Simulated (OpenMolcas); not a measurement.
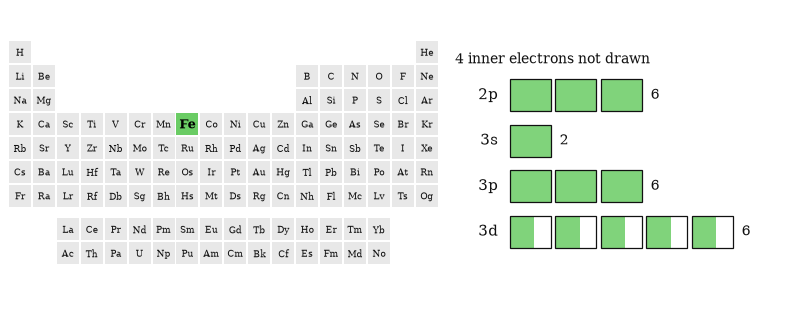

Left, the place of iron in the periodic table; right, the outer shells of the leading configuration of the lowest level: a box for each of the 2l + 1 orbitals, shaded by the share of the shell that is filled, with the electron count at the right.

Fe²⁺: multiconfigurational calculation (part 1 of 2)

System: Fe²⁺, among 6 point charges of −2.2 e at 1.95 Å, octahedron (Oh), whose field is part of the energies.
Method: state-averaged CASSCF, active space 6 electrons in the shell 3d, basis ANO-RCC-VDZP, DKH2 scalar Hamiltonian, spin-orbit coupling by RASSI with atomic mean-field integrals (OpenMolcas).

**Input**
```
&GATEWAY
Coord
1

Fe 0.0 0.0 0.0
Basis=ANO-RCC-VDZP
Group=XYZ
NoMove
AngMom=0.0 0.0 0.0
AMFI
XField
3 Angstrom 0
1.950000 0.000000 0.000000 -2.200000
0.000000 1.950000 0.000000 -2.200000
0.000000 0.000000 1.950000 -2.200000
&SEWARD
&RASSCF
FileOrb=start.orb
Symmetry=1
Spin=5
nActEl=6 0 0
Inactive=3 6
Ras2=5 0
CIRoot=5 5 1
SDav=5
CIMx=300
Iter=120 100
PrWF=0.3
OrbListing=Nothing
MaxOrb=0
>>> COPY $Project.JobIph JOB001
&RASSCF
FileOrb=start.orb
Symmetry=1
Spin=3
nActEl=6 0 0
Inactive=3 6
Ras2=5 0
CIRoot=45 45 1
SDav=45
CIMx=300
Iter=120 100
PrWF=0.3
OrbListing=Nothing
MaxOrb=0
>>> COPY $Project.JobIph JOB002
&RASSCF
FileOrb=start.orb
Symmetry=1
Spin=1
nActEl=6 0 0
Inactive=3 6
Ras2=5 0
CIRoot=50 50 1
SDav=50
CIMx=300
Iter=120 100
PrWF=0.3
OrbListing=Nothing
MaxOrb=0
>>> COPY $Project.JobIph JOB003
&RASSI
NrOfJobIphs=3 5 45 50
1 2 3 4 5
1 2 3 4 5 6 7 8 9 10 11 12 13 14 15 16 17 18 19 20 21 22 23 24 25 26 27
28 29 30 31 32 33 34 35 36 37 38 39 40 41 42 43 44 45
1 2 3 4 5 6 7 8 9 10 11 12 13 14 15 16 17 18 19 20 21 22 23 24 25 26 27
28 29 30 31 32 33 34 35 36 37 38 39 40 41 42 43 44 45 46 47 48 49 50
IphNames
JOB001
JOB002
JOB003
EJob
SpinOrbit
DIPRint=1.0
SOCoupling=1000.0
Subsets=2
Property=9
'ANGMOM' 1 'ANGMOM' 2 'ANGMOM' 3 'MLTPL  1' 1 'MLTPL  1' 2 'MLTPL  1' 3
'AMFI' 1 'AMFI' 2 'AMFI' 3
SOProperty=3
'ANGMOM' 1 'ANGMOM' 2 'ANGMOM' 3
```

The file start.orb holds starting orbitals from an earlier step. A driver script formed the levels outside the program, from RASSI's spin-orbit matrix and the active-space energies, averaged over the components of each term or state.

Hardware: 1 thread of Intel Xeon (Granite Rapids), 128 GiB of memory available, shared host.

Run as:
```bash
OMP_NUM_THREADS=1 MOLCAS_MEM=1689 MOLCAS_PROJECT=a pymolcas a.inp > a.log  # once for each step of the input, in one work folder
```

**Output (extracts)**
```
--- SEWARD ---
Basis set label: FE.ANO-RCC...5S4P2D1F.

      Electronic valence basis set:
      ------------------
      Associated Effective Charge  26.000000 au
      Associated Actual Charge     26.000000 au
      Nuclear Model: Point charge

      Shell  nPrim  nBasis  Cartesian Spherical Contaminant
         s      21       5        X
         p      15       4        X
         d      10       2                 X
         f       6       1                 X
                  Relativistic Douglas-Kroll-Hess integrals:
                    - DKH order of Hamiltonian: 2
                    - DKH order of Properties : 0
                  Atomic mean-field integrals
--- RASSCF ---
Wave function specifications:
      -----------------------------

      Number of closed shell electrons          18
      Number of electrons in active shells       6
      Max number of holes in RAS1 space          0
      Max nr of electrons in RAS3 space          0
      Number of inactive orbitals                9
      Number of active orbitals                  5
      Number of secondary orbitals              20
      Spin quantum number                      2.0
      State symmetry                             1
Orbital specifications:
      -----------------------

      Symmetry species                           1   2
                                                ag  au
      Frozen orbitals                            0   0
      Inactive orbitals                          3   6
      Active orbitals                            5   0
      RAS1 orbitals                              0   0
      RAS2 orbitals                              5   0
      RAS3 orbitals                              0   0
      Secondary orbitals                         7  13
      Deleted orbitals                           0   0
      Number of basis functions                 15  19
      Number of CSFs                             5
      Number of root(s) required                 5
      Iter CI   SX   CI       RASSCF       Energy    max ROT     max BLB   max BLB  Level Ln srch  Step   QN
          iter iter root      energy       change     param      element    value   shift minimum  type update
 Nr of preliminary CI iterations:   1
      Total energies have been shifted. Add                -1000.00 au
        1   1    5    0  -277.65508541    0.00E+00  -7.22E-02    6  13 1  1.91E-01*  0.76   0.00    SX    NO
        2   1    5    0  -277.69094337   -3.59E-02* -1.67E-02    6  12 2  9.84E-02*  0.89   0.00    SX    NO
        3   1    5    0  -277.69570237   -4.76E-03*  1.06E-02    6  13 1  2.77E-02*  0.85   0.00    SX    NO
        4   1    5    0  -277.69641258   -7.10E-04* -2.79E-03    6  12 2  8.92E-03*  0.86   0.00    SX    NO
        5   1    4    0  -277.69655854   -1.46E-04* -3.55E-03    8  15 1  5.36E-03*  0.86   1.45    QN   YES
        6   1    4    0  -277.69660707   -4.85E-05* -2.91E-04    5  11 2 -1.17E-03*  0.86   1.09    QN   YES
        7   1    4    0  -277.69660794   -8.76E-07* -7.43E-05    5  11 2 -3.18E-04*  0.86   1.23    QN   YES
        8   1    3    0  -277.69660803   -8.20E-08*  2.01E-05    8  15 1 -4.21E-05   0.86   1.17    QN   YES
        9   1    3    0  -277.69660803   -3.65E-09  -2.93E-06    4  10 2  5.32E-06   0.86   1.08    QN   YES
      Convergence after  9 iterations
       10   1    3    0  -277.69660803   -5.18E-11  -2.93E-06    4   7 2  1.23E-06   0.86   1.08    QN   YES
      Natural orbitals and occupation numbers for root  1
      sym 1:   2.000000   1.000000   1.000000   1.000000   1.000000
      Natural orbitals and occupation numbers for root  2
      sym 1:   1.000000   2.000000   1.000000   1.000000   1.000000
      Natural orbitals and occupation numbers for root  3
      sym 1:   2.000000   1.000000   1.000000   1.000000   1.000000
::    RASSCF root number  1 Total energy:  -1277.71156812
::    RASSCF root number  2 Total energy:  -1277.71156812
::    RASSCF root number  3 Total energy:  -1277.71156812
::    RASSCF root number  4 Total energy:  -1277.67416789
::    RASSCF root number  5 Total energy:  -1277.67416789
--- RASSCF ---
Wave function specifications:
      -----------------------------

      Number of closed shell electrons          18
      Number of electrons in active shells       6
      Max number of holes in RAS1 space          0
      Max nr of electrons in RAS3 space          0
      Number of inactive orbitals                9
      Number of active orbitals                  5
      Number of secondary orbitals              20
      Spin quantum number                      1.0
      State symmetry                             1
Orbital specifications:
      -----------------------

      Symmetry species                           1   2
                                                ag  au
      Frozen orbitals                            0   0
      Inactive orbitals                          3   6
      Active orbitals                            5   0
      RAS1 orbitals                              0   0
      RAS2 orbitals                              5   0
      RAS3 orbitals                              0   0
      Secondary orbitals                         7  13
      Deleted orbitals                           0   0
      Number of basis functions                 15  19
      Number of CSFs                            45
      Number of root(s) required                45
      Iter CI   SX   CI       RASSCF       Energy    max ROT     max BLB   max BLB  Level Ln srch  Step   QN
          iter iter root      energy       change     param      element    value   shift minimum  type update
 Nr of preliminary CI iterations:   1
      Total energies have been shifted. Add                -1000.00 au
        1   1    4    0  -277.54266177    0.00E+00   7.96E-03    8  15 1 -2.09E-02*  0.85   0.00    SX    NO
        2   1    5    0  -277.54340669   -7.45E-04* -1.33E-03    6  10 2 -1.54E-02*  0.84   0.00    SX    NO
        3   1    5    0  -277.54349277   -8.61E-05* -8.80E-04    8  15 1 -2.30E-03*  0.84   0.00    SX    NO
        4   1    4    0  -277.54350331   -1.05E-05*  1.48E-04    6  10 2 -1.72E-03*  0.84   0.00    SX    NO
        5   1    4    0  -277.54350464   -1.33E-06*  1.24E-04    8  15 1 -2.63E-04*  0.84   1.17    QN   YES
        6   1    3    0  -277.54350484   -1.98E-07*  2.91E-06    6   7 2  1.42E-05   0.84   1.03    QN   YES
        7   1    3    0  -277.54350484   -3.54E-10  -9.81E-07    6   7 2  3.82E-06   0.84   1.15    QN   YES
      Convergence after  7 iterations
        8   1    3    0  -277.54350484   -2.41E-11  -9.81E-07    8  15 1  1.31E-06   0.84   1.15    QN   YES
      Natural orbitals and occupation numbers for root  1
      sym 1:   1.904584   0.107337   1.065358   1.894276   1.028446
      Natural orbitals and occupation numbers for root  2
      sym 1:   1.904627   1.025727   1.067717   1.891946   0.109983
      Natural orbitals and occupation numbers for root  3
      sym 1:   1.060464   1.904434   0.101835   1.899171   1.034096
::    RASSCF root number  1 Total energy:  -1277.62779492
::    RASSCF root number  2 Total energy:  -1277.62779492
::    RASSCF root number  3 Total energy:  -1277.62779492
::    RASSCF root number  4 Total energy:  -1277.61527437
::    RASSCF root number  5 Total energy:  -1277.61527437
::    RASSCF root number  6 Total energy:  -1277.61527437
::    RASSCF root number  7 Total energy:  -1277.60523085
::    RASSCF root number  8 Total energy:  -1277.60523085
::    RASSCF root number  9 Total energy:  -1277.60523085
::    RASSCF root number 10 Total energy:  -1277.59402011
::    RASSCF root number 11 Total energy:  -1277.59402011
::    RASSCF root number 12 Total energy:  -1277.59102786
::    RASSCF root number 13 Total energy:  -1277.59102786
::    RASSCF root number 14 Total energy:  -1277.59102786
::    RASSCF root number 15 Total energy:  -1277.58865841
::    RASSCF root number 16 Total energy:  -1277.58865841
::    RASSCF root number 17 Total energy:  -1277.58865841
::    RASSCF root number 18 Total energy:  -1277.57324512
::    RASSCF root number 19 Total energy:  -1277.57256540
::    RASSCF root number 20 Total energy:  -1277.57256540
::    RASSCF root number 21 Total energy:  -1277.57256540
::    RASSCF root number 22 Total energy:  -1277.56898502
::    RASSCF root number 23 Total energy:  -1277.56898502
::    RASSCF root number 24 Total energy:  -1277.56898502
::    RASSCF root number 25 Total energy:  -1277.56321348
::    RASSCF root number 26 Total energy:  -1277.56321348
::    RASSCF root number 27 Total energy:  -1277.55267530
::    RASSCF root number 28 Total energy:  -1277.53975486
::    RASSCF root number 29 Total energy:  -1277.53975486
::    RASSCF root number 30 Total energy:  -1277.53975486
--- RASSCF ---
Wave function specifications:
      -----------------------------

      Number of closed shell electrons          18
      Number of electrons in active shells       6
      Max number of holes in RAS1 space          0
      Max nr of electrons in RAS3 space          0
      Number of inactive orbitals                9
      Number of active orbitals                  5
      Number of secondary orbitals              20
      Spin quantum number                      0.0
      State symmetry                             1
Orbital specifications:
      -----------------------

      Symmetry species                           1   2
                                                ag  au
      Frozen orbitals                            0   0
      Inactive orbitals                          3   6
      Active orbitals                            5   0
      RAS1 orbitals                              0   0
      RAS2 orbitals                              5   0
      RAS3 orbitals                              0   0
      Secondary orbitals                         7  13
      Deleted orbitals                           0   0
      Number of basis functions                 15  19
      Number of CSFs                            50
      Number of root(s) required                50
      Iter CI   SX   CI       RASSCF       Energy    max ROT     max BLB   max BLB  Level Ln srch  Step   QN
          iter iter root      energy       change     param      element    value   shift minimum  type update
 Nr of preliminary CI iterations:   1
      Total energies have been shifted. Add                -1000.00 au
        1   1    3    0  -277.46737260    0.00E+00   3.04E-03    8  15 1 -7.95E-03*  0.83   0.00    SX    NO
        2   1    5    0  -277.46755614   -1.84E-04* -6.74E-04    6  10 2 -7.76E-03*  0.82   0.00    SX    NO
        3   1    4    0  -277.46757757   -2.14E-05*  3.47E-04    8  15 1 -9.08E-04*  0.83   0.00    SX    NO
        4   1    4    0  -277.46758017   -2.61E-06* -7.53E-05    6  10 2 -8.76E-04*  0.83   0.00    SX    NO
        5   1    5    0  -277.46758050   -3.24E-07* -4.69E-05    8  15 1 -1.08E-04*  0.83   1.10    QN   YES
        6   1    5    0  -277.46758055   -4.68E-08*  4.00E-06    8  15 1 -9.20E-06   0.83   1.08    QN   YES
        7   1    4    0  -277.46758055   -3.49E-10   1.09E-05    8  10 1  3.22E-06   0.83   1.10    QN   YES
      Convergence after  7 iterations
        8   1    4    0  -277.46758055   -2.46E-10   1.09E-05    8  10 1  8.91E-06   0.83   1.10    QN   YES
      Natural orbitals and occupation numbers for root  1
      sym 1:   1.934984   0.097523   0.097523   1.934984   1.934984
      Natural orbitals and occupation numbers for root  2
      sym 1:   1.956227   0.084086   1.001303   1.956229   1.002155
      Natural orbitals and occupation numbers for root  3
      sym 1:   1.956099   1.001182   0.084207   1.956230   1.002283
::    RASSCF root number  1 Total energy:  -1277.60113003
::    RASSCF root number  2 Total energy:  -1277.58185919
::    RASSCF root number  3 Total energy:  -1277.58185918
::    RASSCF root number  4 Total energy:  -1277.58185918
::    RASSCF root number  5 Total energy:  -1277.56242676
::    RASSCF root number  6 Total energy:  -1277.56242674
::    RASSCF root number  7 Total energy:  -1277.56242674
::    RASSCF root number  8 Total energy:  -1277.55197880
::    RASSCF root number  9 Total energy:  -1277.55197880
::    RASSCF root number 10 Total energy:  -1277.54806693
::    RASSCF root number 11 Total energy:  -1277.53972377
::    RASSCF root number 12 Total energy:  -1277.53972375
::    RASSCF root number 13 Total energy:  -1277.53972375
::    RASSCF root number 14 Total energy:  -1277.53796660
::    RASSCF root number 15 Total energy:  -1277.53796660
::    RASSCF root number 16 Total energy:  -1277.53796660
::    RASSCF root number 17 Total energy:  -1277.53743332
::    RASSCF root number 18 Total energy:  -1277.52180766
::    RASSCF root number 19 Total energy:  -1277.52180764
::    RASSCF root number 20 Total energy:  -1277.51679215
::    RASSCF root number 21 Total energy:  -1277.51679215
::    RASSCF root number 22 Total energy:  -1277.51679214
::    RASSCF root number 23 Total energy:  -1277.50936541
::    RASSCF root number 24 Total energy:  -1277.50936540
::    RASSCF root number 25 Total energy:  -1277.50936539
::    RASSCF root number 26 Total energy:  -1277.49845888
::    RASSCF root number 27 Total energy:  -1277.48186402
::    RASSCF root number 28 Total energy:  -1277.48186399
::    RASSCF root number 29 Total energy:  -1277.47311021
::    RASSCF root number 30 Total energy:  -1277.46462024
```

(Continued in part 2.) Outcome of the run: converged.

Time and hardware: the OpenMolcas run behind this took 16 s of wall time on one thread of Intel Xeon 6975P-C (Granite Rapids). The machine was shared, so the time is rough.
